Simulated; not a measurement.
# TiRhC: a trial structure relaxed

Aim: relax a trial structure of TiRhC and see where it ends.

Computed with an electronic-structure code (DFT PBE, scalar-relativistic, plane waves, PAW, unless a step's input says otherwise).

## 1. The starting structure

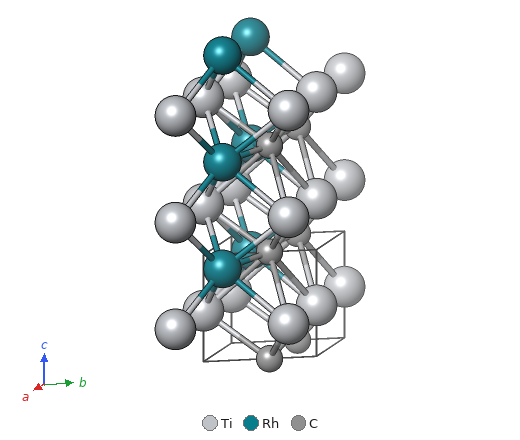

The starting structure, seen slightly off an axis (titanium light grey, rhodium blue, carbon grey). 2×1×3 cells are drawn. Atoms on the faces are drawn again on the opposite ones.

Structure file:

```
CELL_PARAMETERS angstrom
3.59538 0.00000 0.00000
-1.79769 3.11369 0.00000
0.00000 0.00000 3.30101
ATOMIC_POSITIONS crystal
Ti 0.00000 0.00000 0.47793
Rh 0.66667 0.33333 0.96941
C 0.33333 0.66667 0.05265
```

The cell is invented: ErNiAs type (P-6m2) distorted into a subgroup (P3m1, No. 156). Lengths come from tabulated atomic sizes and are only a guess.

## 2. A first look at the guess

Contents of input.yaml:

```yaml
crystal:
  lattice:
    - [3.59537639, 0.0, 0.0]
    - [-1.79768819, 3.11368729, 0.0]
    - [0.0, 0.0, 3.30100876]
  atoms:
    - { symbol: Ti, position: [0.0, 0.0, 0.47793367] }
    - { symbol: Rh, position: [0.66666667, 0.33333333, 0.96941408] }
    - { symbol: C, position: [0.33333333, 0.66666667, 0.05265225] }
basis:
  ecutwfc: 420
kpoints:
  mp_grid: { grid: [6, 6, 6] }
hamiltonian:
  xc: pbe
scf:
  occupations: { method: gaussian, width: 0.1 }
  lower_state_search: "off"
output:
  forces: true
  stress: true
  eigenvalues: true
```

On the command line:

```console
$ dft run input.yaml --threads 1 --pin off --max-ram 2560MiB --backend cpu --events-out ev --progress --plain --runs-dir out
```

What it wrote, cut to the lines that bear on the results:

```text
Warning: RAYON_NUM_THREADS=1 ignored (pool sized by the plan → 1); use --threads N
[...]
Pseudopotentials: kind: paw
Pseudopotential: Ti, paw, valence charge 12, recommended cutoff 420 eV (normal), Ti.paw
Pseudopotential: Rh, paw, valence charge 17, recommended cutoff 420 eV (normal), Rh.paw
Pseudopotential: C, paw, valence charge 4, recommended cutoff 420 eV (normal), C.paw
Functional definition: PBE
[...]
Crystal: 3 atoms, lattice volume = 36.954 Å³
Basis set: ecut = 420 eV, 719 PW (Γ), exchange–correlation on 50×50×48 points (8 copies of the dense FFT grid, shifted against one another)
Bands: 21, of which v1, the nominal top of the filled ones, is band 17 counted from 1 (16 counted from 0)
Symmetry: 6 space group operations
[...]
SCF iter   7: F=-9153.172783 eV  HF=-9153.172783 eV  |F-HF|=4.91e-10  |Δ(HF+E_count)|=   2.75e-8  Δρ=4.44e-6  dr2=2.79e-9  ethr=3.03e-10  ⟨swp⟩=4.0  Hψ=2263  notcnv=0
[...]
SCF converged after 7 iterations
Free energy (F): -9153.172783 eV
[...]
E sigma→0 (E₀):  -9153.163278 eV
Entropy (-TS):   -0.019010 eV (-6.337 meV/atom)
Fermi energy:    16.747313 eV
[...]
--- Forces (eV/Å), atoms counted from 1 ---
  atom   1  Ti    -0.00000000     0.00000000    -0.56857273
  atom   2  Rh     0.00000000    -0.00000000     0.43532735
  atom   3  C     -0.00000000    -0.00000000     0.13327810
[...]
--- Stress (GPa, compression-positive) ---
       -3.835563       0.000000       0.000000
        0.000000      -3.835563      -0.000000
        0.000000      -0.000000       2.021645
  P = ⅓ Tr σ = -1.8832 GPa (-18.832 kbar)
--- Band table (eV; the first three rows and the last of 34) ---
[... band rows left out ...]
[...]
```

It took 5.6 s on 1 thread of Intel Xeon at 2.50GHz (Skylake/Cascade Lake), shared host; peak memory 0.35 GiB.

Read-out: pressure -1.9 GPa, largest force 0.57 eV/Å, gap on this mesh none (metal). A cheap, loose relaxation comes first.

## 3. Rough relaxation on the coarse mesh

input.yaml, as its differences from that of step 2:

```diff
@@ -22 +22,6 @@
   eigenvalues: true
+relax:
+  adjacent_minimum: "off"
+  f_tol: 0.04
+  max_steps: 70
+  cell: { stress_tol: 0.4 }
```

On the command line:

```console
$ dft run input.yaml --threads 1 --pin off --max-ram 2560MiB --backend cpu --events-out ev --progress --plain --runs-dir out
```

What it wrote:

```text
Warning: RAYON_NUM_THREADS=1 ignored (pool sized by the plan → 1); use --threads N
Engine: dft, x86_64-unknown-linux-gnu
[... 5 set-up lines as earlier in the session ...]
  parameter kappa = 0.804
  parameter beta = 0.06672455060314922
  exchange = pbe_x(kappa = kappa, mu = beta*pi^2/3)
  correlation = pbe_c(beta = beta)
Crystal: 3 atoms, lattice volume = 36.954 Å³
Basis set: ecut = 420 eV, 719 PW (Γ), exchange–correlation on 50×50×48 points (8 copies of the dense FFT grid, shifted against one another)
Bands: 21, of which v1, the nominal top of the filled ones, is band 17 counted from 1 (16 counted from 0)
[... 1 set-up line as earlier in the session ...]
Space group: P3m1 (ITA 156), of the structure as read, at distance tolerance 3.3e-5 Å
k-points: 34 of 216 (time reversal used)
Non-local potential: Ti, projectors of the file, l = 0: 3, l = 1: 2, l = 2: 3, l = 3: 1
Non-local potential: Rh, projectors of the file, l = 0: 3, l = 1: 2, l = 2: 2, l = 3: 1
Non-local potential: C, projectors of the file, l = 0: 2, l = 1: 2, l = 2: 1
PAW form: soft (Blöchl's): semilocal exchange-correlation on the pseudo side does not see the compensation charge
PAW one-centre angular grid: Ti, 590 points (default); XC on 64 Gauss nodes
PAW one-centre angular grid: Rh, 590 points (default); XC on 64 Gauss nodes
PAW one-centre angular grid: C, 110 points (default); XC on 64 Gauss nodes
Initial density: superposition of atomic densities (neutral atoms: chi_scale 0, normalization atom), corrected by the library's trained network
Initial wavefunctions: pseudopotential atomic-orbital guess
Functional: x = pbe(κ = 0.804, μ = 0.2195149727645171), c = pbe(β = 0.06672455060314922)
SCF iter   1: F=—  HF=-9153.182422 eV  |F-HF|=—  |Δ(HF+E_count)|=         —  Δρ=1.50e-2  dr2=8.56e-2  ethr=1.77e-3  ⟨swp⟩=4.1  Hψ=2666  notcnv=0
preconditioner: auto → none  [metal: Δε(μ)=0.052 eV  Ē_g=5.862 eV  σ=0.100 eV  W_gap=0.28  n_scr=8 (ndim 8)  ℏωp=25.2 eV  f_vac=0.000  D(μ)=3.71/eV (n_scr^D=46)  sad-step TF]
SCF iter   2: F=—  HF=-9153.177022 eV  |F-HF|=—  |Δ(HF+E_count)|=   5.40e-3  Δρ=8.86e-3  dr2=3.74e-2  ethr=2.60e-4  ⟨swp⟩=1.0  Hψ=986  notcnv=0
SCF iter   3: F=—  HF=-9153.172769 eV  |F-HF|=—  |Δ(HF+E_count)|=   4.25e-3  Δρ=8.53e-4  dr2=3.38e-4  ethr=1.13e-4  ⟨swp⟩=2.1  Hψ=856  notcnv=0
SCF iter   4: F=—  HF=-9153.172767 eV  |F-HF|=—  |Δ(HF+E_count)|=   2.01e-6  Δρ=3.83e-4  dr2=4.96e-5  ethr=1.02e-6  ⟨swp⟩=2.4  Hψ=1159  notcnv=0
SCF iter   5: F=—  HF=-9153.172783 eV  |F-HF|=—  |Δ(HF+E_count)|=   1.52e-5  Δρ=6.81e-5  dr2=7.26e-7  ethr=1.50e-7  ⟨swp⟩=2.5  Hψ=1170  notcnv=0
SCF iter   6: F=—  HF=-9153.172783 eV  |F-HF|=—  |Δ(HF+E_count)|=   3.17e-7  Δρ=1.76e-5  dr2=1.24e-7  ethr=3.03e-10  ⟨swp⟩=5.4  Hψ=3087  notcnv=0
SCF iter   7: F=-9153.172783 eV  HF=-9153.172783 eV  |F-HF|=4.93e-10  |Δ(HF+E_count)|=   2.75e-8  Δρ=4.44e-6  dr2=2.79e-9  ethr=3.03e-10  ⟨swp⟩=4.0  Hψ=2263  notcnv=0
SCF 1 converged in 7 iterations: F = -9153.172783 eV  dr2 = 2.79e-9
relax step   1: F+E_penalty+E_count = -9153.17278287 eV  Δ(F+E_penalty+E_count) = +0.000e0 eV  max|allowed force component| = 5.686e-1 eV/Å  Δτ_max = 0.0000 Å  P = -1.883 GPa  Ω = 36.954 Å³  (7 SCF iters, dr2 threshold 1.00e-7 eV, accepted)
Crystal: 3 atoms, lattice volume = 37.093 Å³
Basis set: ecut = 420 eV, 737 PW (Γ), exchange–correlation on 50×50×48 points (8 copies of the dense FFT grid, shifted against one another)
Initial density: handed on by an earlier stage of this run
Initial wavefunctions: those handed on with the density
iter 1 solved again at ethr=7.46e-5 eV; its pass at ethr=3.10e-3 eV (dr2=2.46e-2 eV) is discarded
SCF iter   1: F=—  HF=-9153.237878 eV  |F-HF|=—  |Δ(HF+E_count)|=         —  Δρ=7.92e-3  dr2=2.46e-2  ethr=7.46e-5  ⟨swp⟩=1.0  Hψ=4245  notcnv=0
preconditioner: auto → none  [metal: Δε(μ)=0.013 eV  Ē_g=5.860 eV  σ=0.100 eV  W_gap=0.07  n_scr=8 (ndim 8)  ℏωp=25.1 eV  f_vac=0.000  D(μ)=3.84/eV (n_scr^D=58)]
SCF iter   2: F=—  HF=-9153.232455 eV  |F-HF|=—  |Δ(HF+E_count)|=   5.42e-3  Δρ=2.67e-3  dr2=8.00e-4  ethr=7.46e-5  ⟨swp⟩=2.0  Hψ=990  notcnv=0
SCF iter   3: F=—  HF=-9153.232520 eV  |F-HF|=—  |Δ(HF+E_count)|=   6.45e-5  Δρ=1.13e-3  dr2=1.29e-4  ethr=2.43e-6  ⟨swp⟩=2.9  Hψ=1236  notcnv=0
SCF iter   4: F=—  HF=-9153.232553 eV  |F-HF|=—  |Δ(HF+E_count)|=   3.28e-5  Δρ=2.94e-4  dr2=8.80e-6  ethr=3.91e-7  ⟨swp⟩=2.4  Hψ=1043  notcnv=0
SCF iter   5: F=—  HF=-9153.232558 eV  |F-HF|=—  |Δ(HF+E_count)|=   4.94e-6  Δρ=3.87e-5  dr2=3.32e-7  ethr=2.67e-8  ⟨swp⟩=2.0  Hψ=975  notcnv=0
SCF iter   6: F=-9153.232558 eV  HF=-9153.232558 eV  |F-HF|=6.71e-9  |Δ(HF+E_count)|=   1.93e-8  Δρ=9.07e-6  dr2=1.85e-8  ethr=9.09e-10  ⟨swp⟩=5.0  Hψ=2807  notcnv=0
SCF 2 converged in 6 iterations: F = -9153.232558 eV  dr2 = 1.85e-8
relax step   2: F+E_penalty+E_count = -9153.23255774 eV  Δ(F+E_penalty+E_count) = -5.977e-2 eV  max|allowed force component| = 5.199e-1 eV/Å  Δτ_max = 0.0372 Å  P = -1.241 GPa  Ω = 37.093 Å³  energy of the carried Pulay correction = -1.782e-4 eV  (6 SCF iters, dr2 threshold 3.00e-7 eV, accepted)
Crystal: 3 atoms, lattice volume = 37.462 Å³
iter 1 solved again at ethr=1.08e-4 eV; its pass at ethr=3.10e-3 eV (dr2=3.58e-2 eV) is discarded
SCF iter   1: F=—  HF=-9153.331090 eV  |F-HF|=—  |Δ(HF+E_count)|=         —  Δρ=9.33e-3  dr2=3.59e-2  ethr=1.08e-4  ⟨swp⟩=1.0  Hψ=4132  notcnv=0
preconditioner: auto → none  [metal: Δε(μ)=0.054 eV  Ē_g=5.859 eV  σ=0.100 eV  W_gap=0.28  n_scr=8 (ndim 8)  ℏωp=25.0 eV  f_vac=0.000  D(μ)=2.80/eV (n_scr^D=28)]
SCF iter   2: F=—  HF=-9153.322116 eV  |F-HF|=—  |Δ(HF+E_count)|=   8.97e-3  Δρ=3.45e-3  dr2=1.85e-3  ethr=1.08e-4  ⟨swp⟩=2.0  Hψ=1049  notcnv=0
SCF iter   3: F=—  HF=-9153.322070 eV  |F-HF|=—  |Δ(HF+E_count)|=   4.54e-5  Δρ=1.69e-3  dr2=2.96e-4  ethr=5.61e-6  ⟨swp⟩=2.1  Hψ=1009  notcnv=0
SCF iter   4: F=—  HF=-9153.322178 eV  |F-HF|=—  |Δ(HF+E_count)|=   1.08e-4  Δρ=6.84e-4  dr2=7.25e-5  ethr=8.97e-7  ⟨swp⟩=1.9  Hψ=984  notcnv=0
SCF iter   5: F=—  HF=-9153.322187 eV  |F-HF|=—  |Δ(HF+E_count)|=   8.95e-6  Δρ=1.31e-4  dr2=2.11e-6  ethr=2.20e-7  ⟨swp⟩=2.4  Hψ=1081  notcnv=0
SCF iter   6: F=-9153.322188 eV  HF=-9153.322188 eV  |F-HF|=2.87e-8  |Δ(HF+E_count)|=   7.31e-7  Δρ=1.97e-5  dr2=5.02e-8  ethr=9.09e-10  ⟨swp⟩=5.0  Hψ=3150  notcnv=0
SCF 3 converged in 6 iterations: F = -9153.322188 eV  dr2 = 5.02e-8
relax step   3: F+E_penalty+E_count = -9153.32218807 eV  Δ(F+E_penalty+E_count) = -8.963e-2 eV  max|allowed force component| = 6.696e-1 eV/Å  Δτ_max = 0.0501 Å  P = -1.932 GPa  Ω = 37.462 Å³  energy of the carried Pulay correction = -6.520e-4 eV  (6 SCF iters, dr2 threshold 3.00e-7 eV, accepted)
[... from here on, the SCF cycles and remarks between the steps are left out ...]
relax step   4: F+E_penalty+E_count = -9153.44933558 eV  Δ(F+E_penalty+E_count) = -1.271e-1 eV  max|allowed force component| = 7.529e-1 eV/Å  Δτ_max = 0.0626 Å  P = -2.086 GPa  Ω = 37.740 Å³  energy of the carried Pulay correction = -1.004e-3 eV  (6 SCF iters, dr2 threshold 3.00e-7 eV, accepted)
relax step   5: F+E_penalty+E_count = -9153.73106786 eV  Δ(F+E_penalty+E_count) = -2.817e-1 eV  max|allowed force component| = 6.812e-1 eV/Å  Δτ_max = 0.1522 Å  P = +2.239 GPa  Ω = 37.408 Å³  energy of the carried Pulay correction = -5.822e-4 eV  (7 SCF iters, dr2 threshold 3.00e-7 eV, accepted)
relax step   6: F+E_penalty+E_count = -9153.93314191 eV  Δ(F+E_penalty+E_count) = -2.021e-1 eV  max|allowed force component| = 8.068e-1 eV/Å  Δτ_max = 0.0651 Å  P = +1.154 GPa  Ω = 37.342 Å³  energy of the carried Pulay correction = -4.981e-4 eV  (6 SCF iters, dr2 threshold 3.00e-7 eV, accepted)
relax step   7: F+E_penalty+E_count = -9154.10394137 eV  Δ(F+E_penalty+E_count) = -1.708e-1 eV  max|allowed force component| = 2.325e-1 eV/Å  Δτ_max = 0.0446 Å  P = -0.145 GPa  Ω = 36.610 Å³  energy of the carried Pulay correction = +4.467e-4 eV  (7 SCF iters, dr2 threshold 3.00e-7 eV, accepted)
relax step   8: F+E_penalty+E_count = -9154.08742770 eV  Δ(F+E_penalty+E_count) = +1.651e-2 eV  max|allowed force component| = 8.200e-1 eV/Å  Δτ_max = 0.0206 Å  P = +1.104 GPa  Ω = 36.396 Å³  energy of the carried Pulay correction = +7.270e-4 eV  (6 SCF iters, dr2 threshold 3.00e-7 eV, rejected (line search))
relax step   9: F+E_penalty+E_count = -9154.12222879 eV  Δ(F+E_penalty+E_count) = -1.829e-2 eV  max|allowed force component| = 2.892e-1 eV/Å  Δτ_max = 0.0177 Å  P = -0.115 GPa  Ω = 36.371 Å³  energy of the carried Pulay correction = +7.594e-4 eV  (7 SCF iters, accepted)
relax step  10: F+E_penalty+E_count = -9154.12704871 eV  Δ(F+E_penalty+E_count) = -4.820e-3 eV  max|allowed force component| = 1.059e-1 eV/Å  Δτ_max = 0.0161 Å  P = +0.375 GPa  Ω = 36.282 Å³  energy of the carried Pulay correction = +8.764e-4 eV  (6 SCF iters, dr2 threshold 3.00e-7 eV, accepted)
relax step  11: F+E_penalty+E_count = -9154.12763580 eV  Δ(F+E_penalty+E_count) = -5.871e-4 eV  max|allowed force component| = 1.629e-2 eV/Å  Δτ_max = 0.0043 Å  P = -0.231 GPa  Ω = 36.291 Å³  energy of the carried Pulay correction = +8.644e-4 eV  (6 SCF iters, dr2 threshold 3.00e-7 eV, accepted)
relax step  12: F+E_penalty+E_count = -9154.27908894 eV  Δ(F+E_penalty+E_count) = -1.515e-1 eV  max|allowed force component| = 5.994e-3 eV/Å  Δτ_max = 0.0000 Å  P = +4.523 GPa  Ω = 36.291 Å³  stress off target by 1.33e1 GPa  SCF on the basis re-selected at this cell (its energy is not comparable with the rows above)  (7 SCF iters)
relax step  13: F+E_penalty+E_count = -9154.34691082 eV  Δ(F+E_penalty+E_count) = -6.782e-2 eV  max|allowed force component| = 4.322e-1 eV/Å  Δτ_max = 0.0240 Å  P = +2.879 GPa  Ω = 36.283 Å³  energy of the carried Pulay correction = +1.098e-5 eV  (6 SCF iters, dr2 threshold 3.00e-7 eV, accepted)
relax step  14: F+E_penalty+E_count = -9154.36651464 eV  Δ(F+E_penalty+E_count) = -1.960e-2 eV  max|allowed force component| = 5.943e-2 eV/Å  Δτ_max = 0.0310 Å  P = -1.340 GPa  Ω = 37.396 Å³  energy of the carried Pulay correction = -1.422e-3 eV  (6 SCF iters, dr2 threshold 3.00e-7 eV, accepted)
relax step  15: F+E_penalty+E_count = -9154.36873110 eV  Δ(F+E_penalty+E_count) = -2.216e-3 eV  max|allowed force component| = 2.463e-2 eV/Å  Δτ_max = 0.0056 Å  P = +0.117 GPa  Ω = 37.050 Å³  energy of the carried Pulay correction = -9.817e-4 eV  (6 SCF iters, dr2 threshold 3.00e-7 eV, accepted)
iter 1 solved again at ethr=1.00e-7 eV; its pass at ethr=3.10e-3 eV (dr2=3.31e-5 eV) is discarded
SCF iter   1: F=—  HF=-9154.370692 eV  |F-HF|=—  |Δ(HF+E_count)|=         —  Δρ=7.12e-4  dr2=6.99e-6  ethr=1.00e-7  ⟨swp⟩=3.0  Hψ=4649  notcnv=0
preconditioner: auto → none  [metal: Δε(μ)=0.053 eV  Ē_g=6.272 eV  σ=0.100 eV  W_gap=0.29  n_scr=8 (ndim 8)  ℏωp=25.2 eV  f_vac=0.000  D(μ)=2.50/eV (n_scr^D=22)]
SCF iter   2: F=—  HF=-9154.371062 eV  |F-HF|=—  |Δ(HF+E_count)|=   3.69e-4  Δρ=3.54e-4  dr2=1.53e-6  ethr=2.12e-8  ⟨swp⟩=2.4  Hψ=915  notcnv=0
SCF iter   3: F=—  HF=-9154.371174 eV  |F-HF|=—  |Δ(HF+E_count)|=   1.13e-4  Δρ=4.17e-5  dr2=3.11e-7  ethr=4.65e-9  ⟨swp⟩=2.0  Hψ=1005  notcnv=0
SCF iter   4: F=—  HF=-9154.371176 eV  |F-HF|=—  |Δ(HF+E_count)|=   1.18e-6  Δρ=8.86e-6  dr2=1.80e-8  ethr=9.41e-10  ⟨swp⟩=2.0  Hψ=999  notcnv=0
iter 5 did not close the SCF: its close was put off for the readings that it lacked (scf_convergence_deferred on its scf_iter line)
SCF iter   5: F=-9154.371176 eV  HF=-9154.371176 eV  |F-HF|=7.93e-10  |Δ(HF+E_count)|=   4.11e-8  Δρ=1.56e-6  dr2=1.74e-10  ethr=5.46e-11  ⟨swp⟩=2.1  Hψ=998  notcnv=0
SCF iter   6: F=-9154.371176 eV  HF=-9154.371176 eV  |F-HF|=3.64e-11  |Δ(HF+E_count)|=  8.02e-10  Δρ=4.13e-7  dr2=1.29e-11  ethr=1.00e-12  ⟨swp⟩=2.0  Hψ=2256  notcnv=0
SCF 16 converged in 6 iterations: F = -9154.371176 eV  dr2 = 1.29e-11
relax step  16: F+E_penalty+E_count = -9154.37117560 eV  Δ(F+E_penalty+E_count) = -2.445e-3 eV  max|allowed force component| = 2.437e-2 eV/Å  Δτ_max = 0.0000 Å  P = +0.194 GPa  Ω = 37.050 Å³  stress off target by 2.36e-1 GPa  SCF on the basis re-selected at this cell (its energy is not comparable with the rows above)  (6 SCF iters)
basis re-selected at this cell: Δ(F+E_penalty+E_count) = -2.445e-3 eV, ΔP = +0.077 GPa vs the last step (what re-selecting the basis moved, of the pressure what is left beyond the Pulay correction that the steps carried, after the strain that the cell walked since its last selection, with what the two solves' SCF thresholds leave and, on support functions, any second-order correction that the steps lacked; it is no measure of the basis error at this ecutwfc). This SCF's stress stands 2.36e-1 GPa from its target on what of the cell is left free (relax.cell.stress_tol is 4.00e-1 GPa) and its largest allowed force component is 2.44e-2 eV/Å (relax.f_tol is 4.00e-2 eV/Å): within both
SCF converged after 6 iterations
Free energy (F): -9154.371176 eV
Harris-Foulkes:  -9154.371176 eV  (|F-HF|=3.64e-11)
Internal energy: -9154.358653 eV  (E = F + TS)
E sigma→0 (E₀):  -9154.364914 eV
Entropy (-TS):   -0.012523 eV (-4.174 meV/atom)
Fermi energy:    16.752812 eV
--- Per-component energies (eV) ---
  E_band       = -277.905545
  E_kinetic    = 935.294168
  E_local      = -2787.746558  (includes V_loc(G=0)·N_el)
  E_nonlocal   = 387.550525
  E_hartree    = 1047.901023
  E_xc         = -368.526342
  E_vxc        = -461.613863  (∫ρ·V_xc dr)
  E_paw        = -4732.731251  (= ΣΔE_a)
  E_vpaw       = -447.192818  (= ΣTr[D̂ρ^β])
  E_aug_tail   = 0.000983  (compensation charges beyond the density's cutoff)
  E_ewald      = -3636.101201
  E_smearing   = -0.012523  (= −TS)
  E_closure    = 0.000000  (closes the sum)
  Σ components = -9154.371176   (vs F -9154.371176, Δ=0.00e0)
--- Forces (eV/Å), atoms counted from 1 ---
  atom   1  Ti     0.00000000    -0.00000000    -0.01098186
  atom   2  Rh    -0.00000000     0.00000000    -0.01338651
  atom   3  C     -0.00000000     0.00000000     0.02436796
  max |Σ_I F_I| component: 4.11e-7 eV/Å
--- Stress (GPa, compression-positive) ---
        0.235559      -0.000000       0.000000
        0.000000       0.235559      -0.000000
        0.000000      -0.000000       0.110217
  P = ⅓ Tr σ = 0.1938 GPa (1.938 kbar)
--- Band table (eV; the first three rows and the last of 34) ---
  k-point 0: bands = ["-62.4282", "-40.3228", "-30.3951", "-30.2486", "-30.2486", "-16.7086", "-16.4080", "-16.4080", "4.0582", "10.2282", "11.5541", "11.5541", "14.1178", "14.1178", "14.4747", "15.9811", "16.1660", "16.1660", "18.1830", "18.1830", "19.3490"]
  k-point 1: bands = ["-62.4282", "-40.3230", "-30.3942", "-30.2486", "-30.2486", "-16.7127", "-16.4081", "-16.4081", "4.1403", "10.1473", "11.5089", "11.5089", "14.0757", "14.0757", "14.2076", "16.1031", "16.3139", "16.3139", "18.2973", "18.2973", "19.7389"]
  k-point 2: bands = ["-62.4282", "-40.3235", "-30.3923", "-30.2485", "-30.2485", "-16.7209", "-16.4082", "-16.4082", "4.3150", "9.9543", "11.4263", "11.4263", "13.8426", "13.9743", "13.9743", "16.2649", "16.6983", "16.6983", "18.4633", "18.4633", "20.4946"]
  k-point 33: bands = ["-62.4154", "-40.2778", "-30.3738", "-30.3489", "-30.3404", "-16.6570", "-16.6440", "-16.6104", "5.4724", "10.5842", "11.4791", "12.0697", "13.4036", "14.2145", "14.6779", "16.1585", "16.4838", "17.1609", "18.6991", "19.4539", "19.9268"]
--- Relaxed structure (14 steps of the walk, 13 accepted, 2 SCFs on fresh bases) ---
  F+E_penalty+E_count = -9154.37117560 eV   max|allowed force component| = 2.437e-2 eV/Å   (the final SCF, on the basis selected at the relaxed cell)
  cell:  # Å, volume = 37.0504 Å³
    - [3.1065266576787645, -2.4942508228150016e-9, 4.7705255300792e-17]
    - [-1.5532633266792977, 2.6903310043305004, -7.155788298435926e-17]
    - [4.3799438060390555e-17, -5.0575234826264505e-17, 4.43314626402696]
  atoms:
    - { symbol: Ti, position: [-1.2982513764020426e-18, 5.193005516440841e-18, 0.4117534616719065] }
    - { symbol: Rh, position: [0.6666666666666667, 0.33333333333333326, 0.9290811362163025] }
    - { symbol: C, position: [0.33333333333333326, 0.6666666666666665, 0.1591654021117903] }
```

It took 94 s on 1 thread of Intel Xeon at 2.50GHz (Skylake/Cascade Lake), shared host; peak memory 0.38 GiB.

Step by step:

| step | energy from step 1 (eV/cell) | largest force component (eV/Å) | pressure (GPa) | volume (Å³) |
| --- | --- | --- | --- | --- |
| 1 | 0.0000 | 0.5686 | -1.88 | 36.95 |
| 2 | -0.0598 | 0.5199 | -1.24 | 37.09 |
| 3 | -0.1494 | 0.6696 | -1.93 | 37.46 |
| 4 | -0.2766 | 0.7529 | -2.09 | 37.74 |
| 5 | -0.5583 | 0.6812 | 2.24 | 37.41 |
| 6 | -0.7604 | 0.8068 | 1.15 | 37.34 |
| 7 | -0.9312 | 0.2325 | -0.14 | 36.61 |
| 8 | -0.9146 | 0.8200 | 1.10 | 36.40 |
| 9 | -0.9494 | 0.2892 | -0.11 | 36.37 |
| 10 | -0.9543 | 0.1059 | 0.37 | 36.28 |
| 11 | -0.9549 | 0.0163 | -0.23 | 36.29 |
| 12 | -1.1063 | 0.0060 | 4.52 | 36.29 |
| 13 | -1.1741 | 0.4322 | 2.88 | 36.28 |
| 14 | -1.1937 | 0.0594 | -1.34 | 37.40 |
| 15 | -1.1959 | 0.0246 | 0.12 | 37.05 |
| 16 | -1.1984 | 0.0244 | 0.19 | 37.05 |

Step 1 is the start. Steps 12, 16 each repeat the geometry before them on a plane-wave basis chosen anew, so the energy can jump there without any move. Step 8 was tried and not accepted.

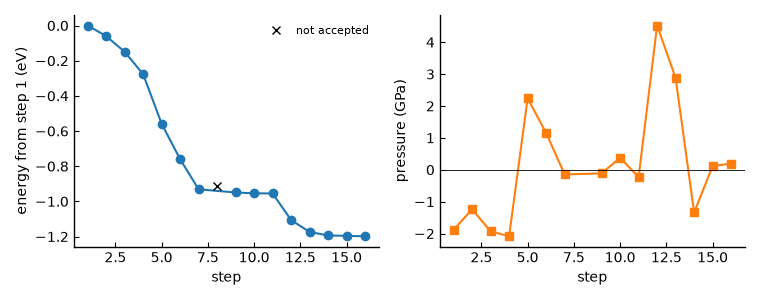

Energy and pressure along the relaxation.

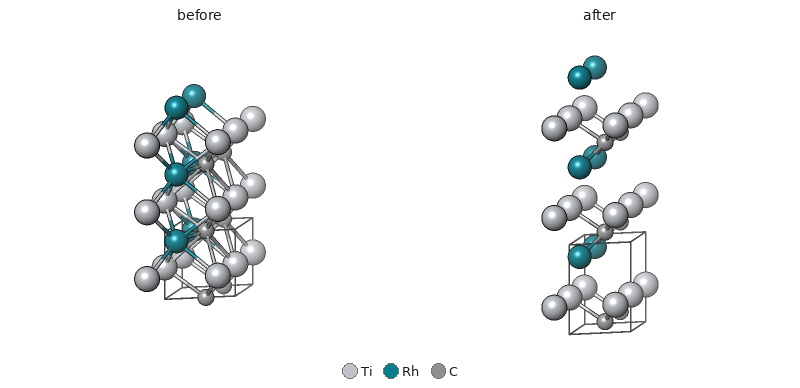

The structure before (left) and after (right) the relaxation, drawn at the same scale.

|  | before | after | change |
| --- | --- | --- | --- |
| a (Å) | 3.595 | 3.107 | -13.6 % |
| b (Å) | 3.595 | 3.107 | -13.6 % |
| c (Å) | 3.301 | 4.433 | +34.3 % |
| volume (Å³/atom) | 12.32 | 12.35 | +0.3 % |
| shortest distance (Å) | 2.094 | 2.063 | -1.5 % |
| space group (0.01 Å) | P3m1 | P3m1 | same |

Forces and stress were held to the start's 6 operations: a distortion of lower symmetry was not tested.

(Continued in part 2 of 2.)
